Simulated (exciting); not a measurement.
# The Sn L₃ absorption edge of SnO₂: the core exciton

SnO₂ in the trigonal space group R3̄m; a = 3.234 Å and c = 14.402 Å. The absorbing Sn atom has six O at 2.13 Å as nearest neighbours. The all-electron program exciting solved the Bethe–Salpeter equation for the Sn L₃ edge on LDA bands, with 18 empty bands on 4 × 4 × 4 k-points and a Lorentzian half width of 1.38 eV. One curve leaves out the interaction between the excited electron and the core hole.

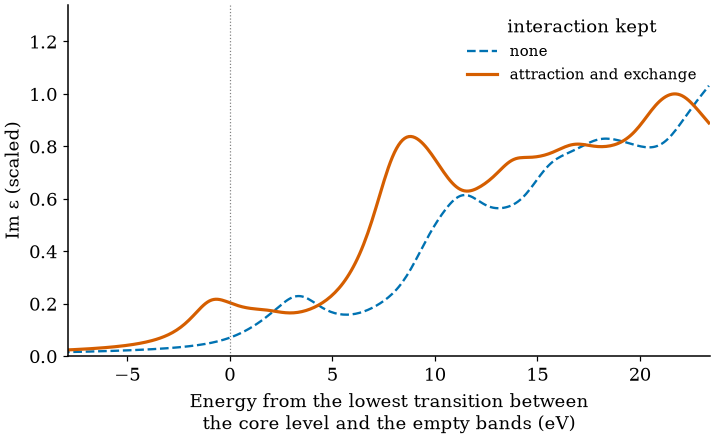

In the range drawn the curve without any interaction is highest at the end of the range, the one with the full interaction at 21.7 eV. Of the absorption drawn, the part below 3 eV rises from 5 to 8 %. The small maximum at −0.7 eV lies under the onset: there the electron is bound to the core hole. On 64 k-points such energies aren't converged. Leaving out the exchange part of the interaction changes the curve by at most 1 % of its height. Small wiggles at higher energy come partly from the coarse mesh. Absolute edge energies aren't given, since Kohn–Sham levels miss them by far. SnO₂ normally takes another structure (P4₂/mnm).

Values given without a source come from calculations.

Wall times in the study that this comes from, which may hold more runs than are used here (exciting, LDA, LAPW, SnO2, 3 atoms, k-mesh 4×4×4), on shared hosts:

| run | empty bands | hardware | runs | wall time |
| --- | --- | --- | --- | --- |
| SCF | – | 2 MPI ranks of Arm Neoverse V2 | 2 | 26 to 30 s each |
| core-level BSE | 18 | 2 MPI ranks of Arm Neoverse V2 | 1 | 16 min |
| independent-particle core spectrum, from stored matrix elements | 18 | 2 threads of Arm Neoverse V2 | 1 | 1.5 s |
| core-level BSE without exchange, from stored matrix elements | 18 | 2 threads of Arm Neoverse V2 | 1 | 81 s |

Each time is that of one step. Some steps read the files of earlier runs, which need not all be listed here.
